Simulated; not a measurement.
## Single-point calculation of TaN

TaN (Fm-3m, 4 atoms in the cell), computed with DFT PBE, scalar-relativistic, plane waves, PAW, no spin polarisation.

The structure derives from an entry of the Crystallography Open Database. It belongs to a series of runs on one base structure; here: bulk in the cell of the (1 1 0) plane.

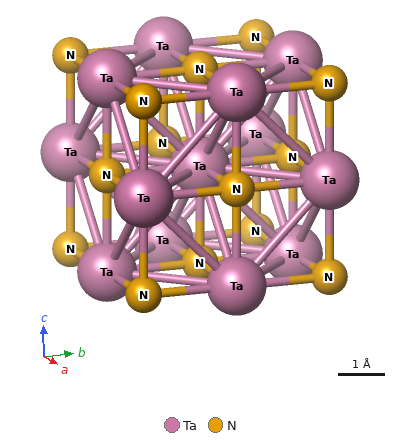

Fig. 1: The input geometry (ball-and-stick view of the cell 2 times as large as that of the calculation, set on its symmetry axes, seen slightly off an axis). An atom can appear more than once, as a periodic image.

**Input**
```yaml
crystal:
  lattice:
    - [4.4172695489, 0.0, 0.0]
    - [0.0, 6.2469625047, 0.0]
    - [-2.2086347745, 1.5617406262, 1.5617406262]
  atoms:
    - { symbol: Ta, position: [0.5, 0.0, 0.0] }
    - { symbol: Ta, position: [0.5, 0.5, 0.0] }
    - { symbol: "N", position: [0.0, 0.5, 0.0] }
    - { symbol: "N", position: [0.0, 0.0, 0.0] }
basis:
  ecutwfc: 420
kpoints:
  mp_grid: { grid: [8, 6, 22] }
hamiltonian:
  xc: pbe
scf:
  occupations: { method: gaussian, width: 0.1 }
output:
  forces: true
  stress: true
  eigenvalues: true
```

Command:
```bash
dft run input.yaml --threads 8 --pin off --max-ram 20480MiB --backend cpu --events-out ev --progress --plain --runs-dir out
```

**Output**
```
Warning: crystal.symmetry: narrowed to the stabiliser of the k-point mesh — unitary ops 32 → 4; excluded 28 operations that carry a point of the 8×6×22 mesh (shift [0, 0, 0]) off the mesh (the run samples exactly the mesh kpoints.mp_grid names, as under crystal.symmetry.detect: false, and its converged state has the mesh's symmetry, not the crystal's; ε∞, the Born charges and the force constants of a linear response (`dielectric:` by the response, `phonons.method: dfpt`) are averaged over those of the crystal's operations that the state keeps within a tolerance, where `mesh_tensors`, `unaveraged_element` or `gamma_mean_max_change_ev_ang2` stands beside them; a row that `dielectric.field_direction` solves alone is averaged likewise, with nothing beside; a Γ-centred mesh of equal divisions is mapped onto itself by every operation and keeps the whole group, as does a half-shifted one under kpoints.further_shifts: images)
basis.fft_grid_basis auto: the FFT boxes are laid along the combinations [[1, 0, 1], [-1, 1, -2], [0, 0, 1]] of the cell's own vectors, 3.123, 4.417 and 3.123 Å long. The dense box has 24×32×24 points. Along the cell's own vectors, as sized, it would have 30×45×24, 1.76 times as many. basis.fft_grid_basis: typed keeps the cell's own vectors: state it where this run's energies or levels are differenced outside the engine with another run's, or held beside a run that keeps those vectors.
Engine: dft, x86_64-unknown-linux-gnu
Pseudopotentials: kind: paw
Pseudopotential: Ta, paw, valence charge 13, recommended cutoff 420 eV (normal), Ta.paw
Pseudopotential: N, paw, valence charge 5, recommended cutoff 420 eV (normal), N.paw
Functional definition: PBE
  parameter kappa = 0.804
  parameter beta = 0.06672455060314922
  exchange = pbe_x(kappa = kappa, mu = beta*pi^2/3)
  correlation = pbe_c(beta = beta)
Crystal: 4 atoms, lattice volume = 43.095 Å³
Basis set: ecut = 420 eV, 855 PW (Γ), FFT grids on a1+a3, −a1+a2−2a3, a3, exchange–correlation on 48×64×48 points (8 copies of the dense FFT grid, shifted against one another)
Bands: 22, of which v1, the nominal top of the filled ones, is band 18 counted from 1 (17 counted from 0)
Symmetry: 4 space group operations
k-points: 532 of 1056
Non-local potential: Ta, projectors of the file, l = 0: 3, l = 1: 2, l = 2: 2, l = 3: 1
Non-local potential: N, projectors of the file, l = 0: 2, l = 1: 2, l = 2: 1
PAW form: soft (Blöchl's): semilocal exchange-correlation on the pseudo side does not see the compensation charge
PAW one-centre angular grid: Ta, 590 points (default); XC on 64 Gauss nodes
PAW one-centre angular grid: N, 110 points (default); XC on 64 Gauss nodes
Initial density: superposition of atomic densities (neutral atoms: chi_scale 0, normalization atom), corrected by the library's trained network
Initial wavefunctions: pseudopotential atomic-orbital guess
Functional: x = pbe(κ = 0.804, μ = 0.2195149727645171), c = pbe(β = 0.06672455060314922)
SCF iter   1: F=—  HF=-20635.835364 eV  |F-HF|=—  |Δ(HF+E_count)|=         —  Δρ=1.80e-3  dr2=6.40e-4  ethr=1.77e-3  ⟨swp⟩=5.4  Hψ=111279  notcnv=0  defer=16
automatic band count: the SCF goes on with 26 bands, as 22 were too few: the levels above may hold too much charge
preconditioner: auto → Kerker (q_TF=auto, 2.648 Å⁻¹)  [metal: Δε(μ)=0.004 eV  Ē_g=10.921 eV  σ=0.100 eV  W_gap=0.02  n_scr=14 (ndim 8)  ℏωp=25.3 eV  f_vac=0.000  D(μ)=1.83/eV (n_scr^D=14)]
SCF iter   2: F=—  HF=-20635.835275 eV  |F-HF|=—  |Δ(HF+E_count)|=   8.93e-5  Δρ=9.97e-4  dr2=1.60e-4  ethr=1.78e-6  ⟨swp⟩=2.3  Hψ=26650  notcnv=0  defer=20
SCF iter   3: F=—  HF=-20635.835509 eV  |F-HF|=—  |Δ(HF+E_count)|=   2.34e-4  Δρ=1.76e-4  dr2=9.85e-6  ethr=4.45e-7  ⟨swp⟩=2.1  Hψ=17241  notcnv=0  defer=20
SCF iter   4: F=—  HF=-20635.835413 eV  |F-HF|=—  |Δ(HF+E_count)|=   9.59e-5  Δρ=6.35e-5  dr2=1.13e-6  ethr=2.74e-8  ⟨swp⟩=2.6  Hψ=20052  notcnv=0  defer=20
iter 5 did not close the SCF: its close was put off for the readings that it lacked (scf_convergence_deferred on its scf_iter line)
SCF iter   5: F=-20635.835413 eV  HF=-20635.835413 eV  |F-HF|=8.20e-9  |Δ(HF+E_count)|=   1.90e-8  Δρ=8.89e-6  dr2=1.59e-8  ethr=3.14e-9  ⟨swp⟩=2.7  Hψ=22779  notcnv=0  defer=20
SCF iter   6: F=-20635.835413 eV  HF=-20635.835413 eV  |F-HF|=1.13e-10  |Δ(HF+E_count)|=   1.00e-8  Δρ=1.96e-6  dr2=7.06e-10  ethr=4.42e-11  ⟨swp⟩=5.1  Hψ=54314  notcnv=0
SCF 1 converged in 6 iterations: F = -20635.835413 eV  dr2 = 7.06e-10
  greatest PAW one-centre occupation: 0.999 electrons in one spin orbital (limit 2), on the Ta atom at site 1 (counted from 0), in its partial waves of l = 0
SCF converged after 6 iterations
Free energy (F): -20635.835413 eV
Harris-Foulkes:  -20635.835413 eV  (|F-HF|=1.13e-10)
Internal energy: -20635.826257 eV  (E = F + TS)
E sigma→0 (E₀):  -20635.830835 eV
Entropy (-TS):   -0.009156 eV (-2.289 meV/atom)
Fermi energy:    21.399007 eV
--- Per-component energies (eV) ---
  E_band       = -98.379479
  E_kinetic    = 1000.808981
  E_local      = -1184.364119  (includes V_loc(G=0)·N_el)
  E_nonlocal   = 119.636426
  E_hartree    = 397.776683
  E_xc         = -559.910369
  E_vxc        = -564.841659  (∫ρ·V_xc dr)
  E_paw        = -17048.447692  (= ΣΔE_a)
  E_vpaw       = -265.172359  (= ΣTr[D̂ρ^β])
  E_aug_tail   = 0.000312  (compensation charges beyond the density's cutoff)
  E_ewald      = -3361.326478
  E_smearing   = -0.009156  (= −TS)
  E_closure    = 0.000000  (closes the sum)
  Σ components = -20635.835413   (vs F -20635.835413, Δ=0.00e0)
--- Forces (eV/Å), atoms counted from 1 ---
  atom   1  Ta     0.00000000     0.00000000     0.00000000
  atom   2  Ta     0.00000000     0.00000000     0.00000000
  atom   3  N     -0.00000000     0.00000000     0.00000000
  atom   4  N     -0.00000000     0.00000000     0.00000000
  max |Σ_I F_I| component: 1.89e-29 eV/Å
--- Stress (GPa, compression-positive) ---
       -0.243118      -0.015156       0.072088
       -0.015156       0.269614       0.359331
        0.072088       0.359331      -0.128974
  P = ⅓ Tr σ = -0.0342 GPa (-0.342 kbar)
--- Band table (eV; the first three rows and the last of 532) ---
  k-point 0: bands = ["-48.0897", "-48.0194", "-15.0350", "-14.6160", "-14.6113", "-14.3448", "-14.3424", "-14.3401", "2.6606", "3.8862", "14.7732", "16.0284", "16.7864", "16.7883", "17.6072", "17.6088", "17.6090", "19.3354", "19.3369", "19.3389", "21.4751", "21.4777", "22.7873", "23.4922", "24.8833", "24.8865"]
  k-point 1: bands = ["-48.0869", "-48.0208", "-15.0162", "-14.6193", "-14.6071", "-14.3847", "-14.3560", "-14.3418", "2.7888", "3.9579", "14.5917", "15.7708", "16.4862", "16.8848", "17.0905", "17.1825", "17.2985", "19.4274", "19.5584", "19.7538", "21.7230", "22.1987", "23.2288", "23.6776", "24.7055", "24.8490"]
  k-point 2: bands = ["-48.0790", "-48.0245", "-14.9737", "-14.6281", "-14.5872", "-14.4998", "-14.3894", "-14.3459", "3.1492", "4.1549", "14.0857", "15.4133", "15.5837", "15.8131", "16.1361", "16.6562", "17.9553", "19.6974", "20.0063", "20.5690", "22.1230", "23.7408", "23.9532", "24.3392", "24.4056", "24.6951"]
  k-point 531: bands = ["-48.0369", "-48.0369", "-14.9236", "-14.9236", "-14.6549", "-14.6549", "-14.4222", "-14.4222", "4.8691", "4.8691", "12.3773", "12.3773", "14.2628", "14.2628", "14.8162", "14.8162", "21.8147", "21.8147", "22.0187", "22.0187", "23.0778", "23.0778", "24.2730", "24.2730", "28.5632", "28.5632"]
```

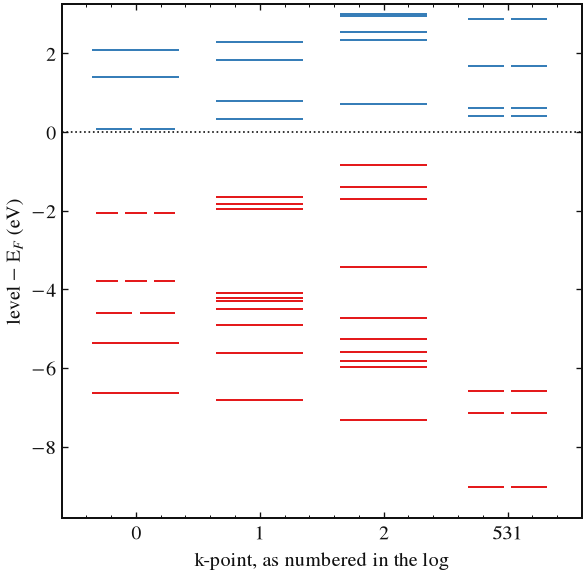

Fig. 2: Kohn–Sham levels near the Fermi level (dotted) at the few k-points that the log prints; levels within 0.02 eV of each other stand side by side. The system is metallic on the full mesh.

**Summary**

- outcome: converged
- space group (tolerance 0.01 Å): Fm-3m (225)
- electrons treated: 36
- free energy: −20635.8354 eV
- Fermi energy: 21.399 eV
- gap on the k-point mesh: none (metallic)
- pressure: −0.03 GPa
- largest force (length of the vector): under 0.001 eV/Å
- hardware: 8 threads of Intel Xeon @ 2.50GHz (Skylake/Cascade Lake), 32 GiB of memory available, shared host
- wall time: 5 s (CPU time 34 s)
- peak memory: 0.77 GiB

Warnings of the run: the k-point mesh lowers the symmetry that the run can use. Spin–orbit coupling is left out, which matters for Ta.
